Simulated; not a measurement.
**Single-point calculation of Li3Nb2O6 (charge +1)**

- system: Li3Nb2O6 (defect cell, 11 atoms in the cell, total charge +1)
- method: DFT LDA, scalar-relativistic, plane waves, PAW, PAW set soft_1, no spin polarisation

The structure derives from an entry of the Crystallography Open Database. Figures and captions count atoms from 1; the log counts them from 0 in places.

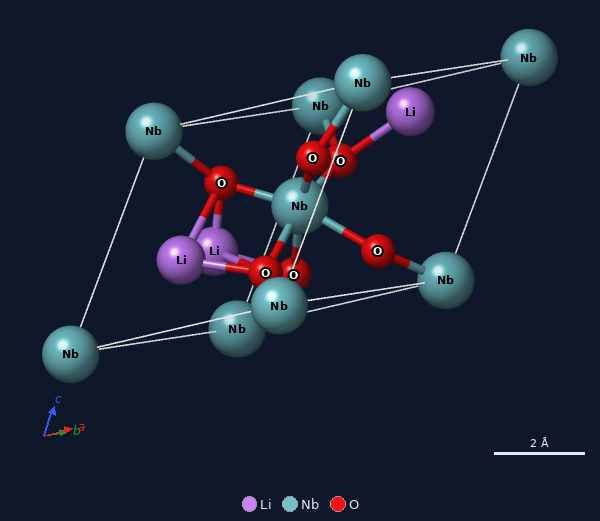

Fig. 1: The structure (ball-and-stick view of the reduced cell, seen at an oblique angle).

### The input
```yaml
crystal:
  lattice:
    - [2.5332473132, 1.4625710182, 4.5629806715]
    - [-2.5332473132, 1.4625710182, 4.5629806715]
    - [0.0, -2.9251420364, 4.5629806715]
  atoms:
    - { symbol: Li, position: [0.2820905801, 0.2820905801, 0.2820905801] }
    - { symbol: Li, position: [0.7820905801, 0.7820905801, 0.7820905801] }
    - { symbol: Nb, position: [0.9985295606, 0.9985295606, 0.9985295606] }
    - { symbol: Nb, position: [0.4985295606, 0.4985295606, 0.4985295606] }
    - { symbol: O, position: [0.1062383897, 0.3667481032, 0.7180633663] }
    - { symbol: O, position: [0.7180633663, 0.1062383897, 0.3667481032] }
    - { symbol: O, position: [0.3667481032, 0.7180633663, 0.1062383897] }
    - { symbol: O, position: [0.2180633663, 0.8667481032, 0.6062383897] }
    - { symbol: O, position: [0.8667481032, 0.6062383897, 0.2180633663] }
    - { symbol: O, position: [0.6062383897, 0.2180633663, 0.8667481032] }
    - { symbol: Li, position: [0.4326836807, -0.9723565231, 0.9158185003] }
total_charge: 1
basis:
  ecutwfc: 420
kpoints:
  mp_grid: { grid: [6, 6, 6] }
hamiltonian:
  xc: lda
  pseudopotentials: { kind: paw, paw: { folder: soft_1 } }
scf:
  occupations: { method: gaussian, width: 0.05 }
output:
  forces: true
  stress: true
  eigenvalues: true
  write_density: true
  write_potential: true
  elf: true
  volumetric_format: npy
```

Run on 4 threads of Intel Xeon (Sapphire Rapids), 32 GiB of memory available, shared host.

Launch command:
```bash
dft run input.yaml --threads 4 --pin off --max-ram 8192MiB --backend cpu --events-out ev --progress --plain --runs-dir out
```

### Log
```
Warning: [file] the record states the generating functional pbe (its physics header spells it `PBE`), which answers neither for hamiltonian.xc's functional nor for the lda family's — results may be inconsistent (PPs are generated against a specific XC)
Warning: [file] the record states the generating functional pbe (its physics header spells it `PBE`), which answers neither for hamiltonian.xc's functional nor for the lda family's — results may be inconsistent (PPs are generated against a specific XC)
Warning: [file] the record states the generating functional pbe (its physics header spells it `PBE`), which answers neither for hamiltonian.xc's functional nor for the lda family's — results may be inconsistent (PPs are generated against a specific XC)
Engine: dft, x86_64-unknown-linux-gnu
Pseudopotentials: kind: paw
Pseudopotential: Li, paw, valence charge 3, recommended cutoff 420 eV (normal), [file]
Pseudopotential: Nb, paw, valence charge 13, recommended cutoff 420 eV (normal), [file]
Pseudopotential: O, paw, valence charge 6, recommended cutoff 420 eV (normal), [file]
Functional definition: SPW92
  exchange = slater_x
  correlation = pw_c
Crystal: 11 atoms, lattice volume = 101.437 Å³
Basis set: ecut = 420 eV, 1947 PW (Γ)
Bands: 46, of which v1, the nominal top of the filled ones, is band 35 counted from 1 (34 counted from 0)
Symmetry: 1 space group operations
Space group: P1 (ITA 1), of the structure as read, at distance tolerance 4.7e-5 Å
k-points: 112 of 216 (time reversal used)
Non-local potential: Li, projectors of the file, l = 0: 3, l = 1: 2, l = 2: 1
Non-local potential: Nb, projectors of the file, l = 0: 3, l = 1: 2, l = 2: 2, l = 3: 1
Non-local potential: O, projectors of the file, l = 0: 2, l = 1: 2, l = 2: 1
PAW form: soft (Blöchl's): semilocal exchange-correlation on the pseudo side does not see the compensation charge
PAW frozen core: Nb, regenerated for the run's functional, and the local potential with it (the file was generated under x = pbe(κ = 0.804, μ = 0.2195149727645171), c = pbe(β = 0.06672455060314922))
PAW frozen core: O, regenerated for the run's functional, and the local potential with it (the file was generated under x = pbe(κ = 0.804, μ = 0.2195149727645171), c = pbe(β = 0.06672455060314922))
PAW one-centre angular grid: Li, 110 points (default); XC on 64 Gauss nodes
PAW one-centre angular grid: Nb, 590 points (default); XC on 64 Gauss nodes
PAW one-centre angular grid: O, 110 points (default); XC on 64 Gauss nodes
Initial density: superposition of atomic densities (chi_scale 0.1, normalization cell, long waves kept (reshape's long-wave potential 0.01 eV rms))
Initial wavefunctions: pseudopotential atomic-orbital guess
Functional: x = slater, c = lda
SCF iter   1: F=—  HF=-12845.905355 eV  |F-HF|=—  |Δ(HF+E_count)|=         —  Δρ=1.10e-1  dr2=1.19e1  ethr=3.10e-3  ⟨swp⟩=6.1  Hψ=21723  notcnv=0  defer=10
preconditioner: auto → Resta (q_TF=auto, 2.565 Å⁻¹)  ε∞=4.8  [insulator: Δε(μ)=3.863 eV  Ē_g=13.040 eV  σ=0.050 eV  W_gap=1.00  n_scr=26 (ndim 8)  ℏωp=25.5 eV  f_vac=0.000  D(μ)=0.00/eV (n_scr^D=0)  ε∞_Penn≈4.8]
SCF iter   2: F=—  HF=-12843.425560 eV  |F-HF|=—  |Δ(HF+E_count)|=    2.48e0  Δρ=5.00e-2  dr2=2.83e0  ethr=3.10e-3  ⟨swp⟩=2.0  Hψ=9409  notcnv=0  defer=560
SCF iter   3: F=—  HF=-12842.614861 eV  |F-HF|=—  |Δ(HF+E_count)|=   8.11e-1  Δρ=9.65e-3  dr2=1.26e-1  ethr=3.10e-3  ⟨swp⟩=2.0  Hψ=7316  notcnv=0  defer=560
SCF iter   4: F=—  HF=-12842.584059 eV  |F-HF|=—  |Δ(HF+E_count)|=   3.08e-2  Δρ=2.10e-3  dr2=4.99e-3  ethr=1.80e-4  ⟨swp⟩=2.8  Hψ=10015  notcnv=0  defer=560
SCF iter   5: F=—  HF=-12842.583859 eV  |F-HF|=—  |Δ(HF+E_count)|=   2.00e-4  Δρ=4.06e-4  dr2=2.21e-4  ethr=7.12e-6  ⟨swp⟩=2.4  Hψ=7733  notcnv=0  defer=560
SCF iter   6: F=—  HF=-12842.583840 eV  |F-HF|=—  |Δ(HF+E_count)|=   1.88e-5  Δρ=1.17e-4  dr2=1.32e-5  ethr=3.16e-7  ⟨swp⟩=2.0  Hψ=6906  notcnv=0  defer=560
SCF iter   7: F=—  HF=-12842.583840 eV  |F-HF|=—  |Δ(HF+E_count)|=   2.85e-7  Δρ=3.29e-5  dr2=9.54e-7  ethr=1.88e-8  ⟨swp⟩=2.0  Hψ=7142  notcnv=0  defer=560
SCF iter   8: F=-12842.583840 eV  HF=-12842.583840 eV  |F-HF|=1.19e-8  |Δ(HF+E_count)|=   7.53e-8  Δρ=6.49e-6  dr2=4.89e-8  ethr=1.43e-10  ⟨swp⟩=16.7  Hψ=38258  notcnv=0
SCF 1 converged in 8 iterations: F = -12842.583840 eV  dr2 = 4.89e-8
  greatest PAW one-centre occupation: 1.002 electrons in one spin orbital (limit 2), on the Li atom at site 10 (counted from 0), in its partial waves of l = 0
```

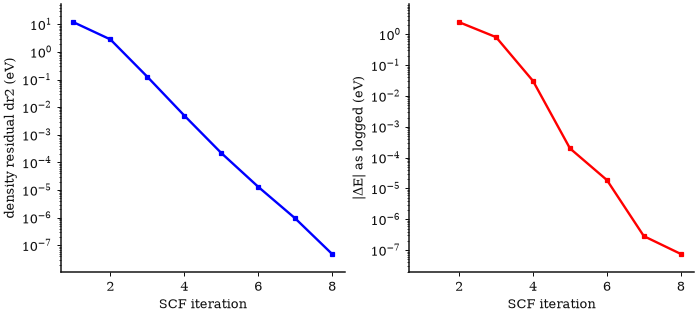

Fig. 2: Convergence of the self-consistent field: density residual dr2 and size of the energy change against the SCF iteration. The residual falls at every step.

```
SCF converged after 8 iterations
Free energy (F): -12842.583840 eV
Harris-Foulkes:  -12842.583840 eV  (|F-HF|=1.19e-8)
Internal energy: -12842.583840 eV  (E = F + TS)
E sigma→0 (E₀):  -12842.583840 eV
Fermi energy:    9.699711 eV
--- Per-component energies (eV) ---
  E_band       = -535.897099
  E_kinetic    = 1805.000248
  E_local      = -4069.539651  (includes V_loc(G=0)·N_el)
  E_nonlocal   = 455.615558
  E_hartree    = 1400.744916
  E_xc         = -775.772613
  E_vxc        = -974.906222  (∫ρ·V_xc dr)
  E_paw        = -6919.278528  (= ΣΔE_a)
  E_vpaw       = -553.561674  (= ΣTr[D̂ρ^β])
  E_aug_tail   = 0.005728  (compensation charges beyond the density's cutoff)
  E_ewald      = -4740.792415
  E_core_change = 1.432916  (= ΣΔE_core)
  E_smearing   = -0.000000  (= −TS)
  E_closure    = 0.000000  (closes the sum)
  E_deformation_potential = 19.943603  (in the stress; not in F)
  Σ components = -12842.583840   (vs F -12842.583840, Δ=0.00e0)
--- Forces (eV/Å), atoms counted from 1 ---
  atom   1  Li    -0.13741037    -0.14990662     0.22707242
  atom   2  Li     3.00480795     1.07055415    -0.21343763
  atom   3  Nb    -1.52789196    -1.73850166    -3.26714043
  atom   4  Nb    -1.00516508     2.36885702     1.34084123
  atom   5  O      0.89659351    -0.36135027     0.48566983
  atom   6  O     -0.06374665    -0.49821595     0.21453912
  atom   7  O      1.26648788    -1.71137690    -1.40329016
  atom   8  O      0.07194912    -0.00226295    -0.07064099
  atom   9  O     -0.28856539     0.01932912    -0.15248787
  atom  10  O      0.11978572     0.33155825     1.51932800
  atom  11  Li    -2.33681573     0.67126422     1.31962885
  max |Σ_I F_I| component: 8.24e-5 eV/Å
--- Stress (GPa, compression-positive) ---
       19.883884      -2.659541       1.960842
       -2.659540      22.593205      10.282959
        1.960839      10.282959      23.347732
  P = ⅓ Tr σ = 21.9416 GPa (219.416 kbar)
--- Band table (eV; the first three rows and the last of 112) ---
  k-point 0: bands = ["-45.8033", "-45.7012", "-34.6482", "-33.7267", "-32.6753", "-22.3057", "-22.2368", "-22.1117", "-22.0656", "-21.9606", "-21.8797", "-8.8509", "-8.3357", "-7.9646", "-7.5893", "-6.8204", "-6.5986", "3.1255", "3.4473", "3.5852", "3.6492", "3.7624", "4.5621", "5.5461", "5.6332", "5.7645", "6.3204", "6.5042", "7.1455", "7.2082", "7.2426", "7.5004", "7.5785", "7.9695", "8.0414", "11.3502", "11.6209", "11.9827", "12.9746", "13.2853", "13.5576", "15.6362", "16.0422", "16.1660", "17.6846", "18.1754"]
  k-point 1: bands = ["-45.8031", "-45.7013", "-34.6487", "-33.7267", "-32.6754", "-22.2949", "-22.2273", "-22.1007", "-22.0778", "-21.9702", "-21.8922", "-8.7605", "-8.2631", "-7.8974", "-7.6619", "-6.9106", "-6.7104", "3.1570", "3.4533", "3.6091", "3.8864", "4.0601", "4.6218", "5.1753", "5.4851", "5.7164", "6.2667", "6.5551", "6.8496", "7.1763", "7.2954", "7.5299", "7.6463", "7.8468", "7.9724", "11.3991", "11.7242", "12.0152", "13.0643", "13.2798", "13.4951", "15.8755", "16.0343", "16.1664", "17.9555", "18.2019"]
  k-point 2: bands = ["-45.8025", "-45.7017", "-34.6497", "-33.7269", "-32.6755", "-22.2694", "-22.2027", "-22.1124", "-22.0703", "-21.9914", "-21.9228", "-8.5257", "-8.0652", "-7.8688", "-7.7042", "-7.1461", "-6.9829", "3.3088", "3.6528", "3.8957", "4.2311", "4.4173", "4.6802", "4.8888", "5.1860", "5.4020", "5.9585", "6.2368", "6.7261", "6.9778", "7.2852", "7.4515", "7.6993", "7.8165", "7.9659", "11.5613", "11.8895", "12.4215", "12.7944", "13.1563", "13.3814", "16.0076", "16.3901", "16.7524", "17.9188", "18.1086"]
  k-point 111: bands = ["-45.8022", "-45.7021", "-34.6496", "-33.7263", "-32.6755", "-22.2438", "-22.1909", "-22.1349", "-22.0485", "-22.0033", "-21.9471", "-8.3834", "-8.0712", "-7.9138", "-7.4504", "-7.4101", "-7.1765", "4.1128", "4.1611", "4.2612", "4.4640", "4.5488", "4.6407", "4.8124", "5.1017", "5.2793", "5.3667", "5.6786", "5.7498", "6.8188", "7.1086", "7.3617", "7.6547", "7.6947", "7.9367", "12.4846", "12.7065", "12.8070", "12.9956", "13.0238", "13.0523", "16.5904", "16.8536", "16.9840", "17.0336", "17.1791"]
```

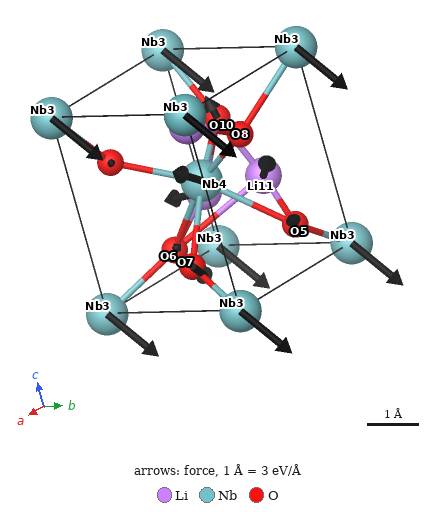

Fig. 3: Forces on the atoms as black arrows (ball-and-stick view of the reduced cell, seen slightly off an axis; atoms are numbered from 1 in the order of the input); the smallest are left out. The largest act on Nb3 (4.00 eV/Å); Li2 (3.20 eV/Å); Nb4 (2.90 eV/Å); Li11 (2.77 eV/Å), among others. The geometry is not a stationary point of this energy.

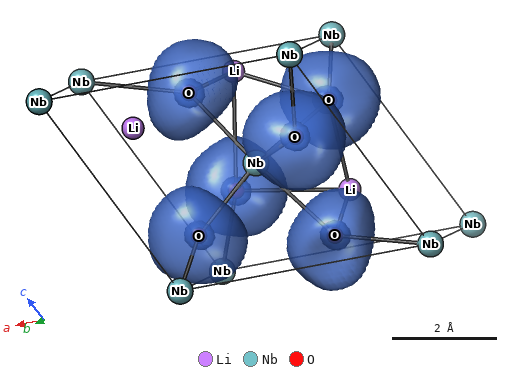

Fig. 4: Isosurface of the electron localisation function at 0.6 (blue), seen at an oblique angle. Core shells and regions of very low density are left out. Sticks mark near contacts. The outline is the calculation cell. Values along the shortest contacts: Li–O (1.52 Å): the ELF is about 0.65 at the midpoint. Nb–O (1.88 Å): the ELF peaks at about 0.80 in the valence shell of O, 0.5 Å from its nucleus, and drops to about 0.30 between the two atoms. Core electrons are frozen (PAW), so the fields are smoothed inside the atomic spheres.

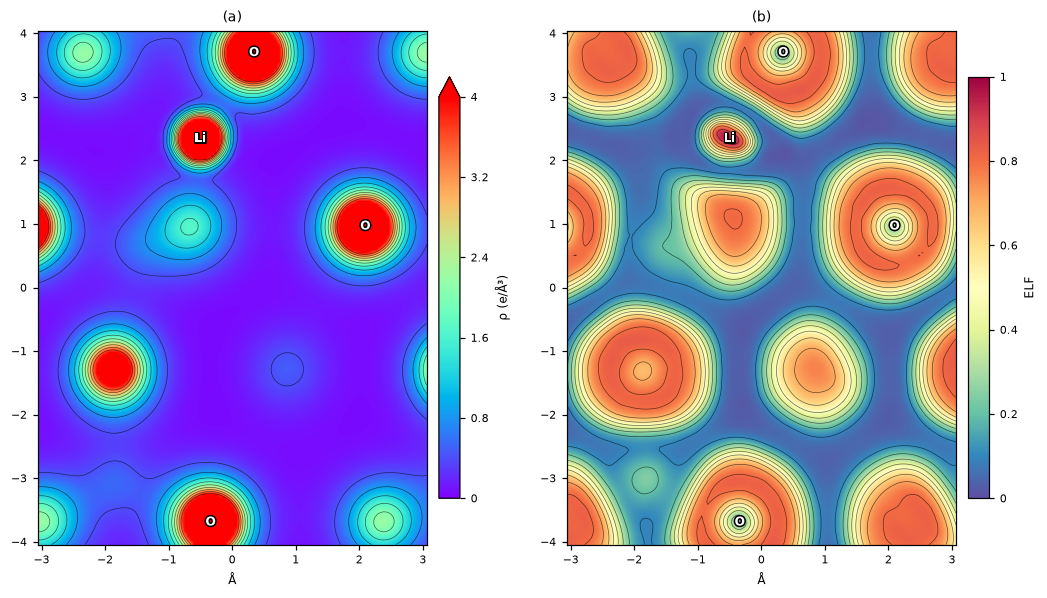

Fig. 5: (a) valence electron density; (b) ELF on the (11̄0) plane of the calculation cell. Li–O (1.59 Å): ρ at the midpoint is about 0.86 e/Å³; the ELF is about 0.65 at the midpoint. Away from the nuclei the density in this plane falls to 0.05 e/Å³ at its lowest. The strong features right at Li lie inside the PAW spheres (semicore, d or f shells) and say nothing about bonding.

### Key numbers

```csv
quantity,value
outcome,converged
electrons treated,70
free energy,−12842.5838 eV
Fermi energy,9.700 eV
gap on the k-point mesh,3.23 eV
pressure,21.94 GPa
largest force (length of the vector),4.004 eV/Å
wall time,11 s (CPU time 43 s)
peak memory,0.73 GiB
```

### Remarks

The program warns: the PAW datasets were made with another functional.
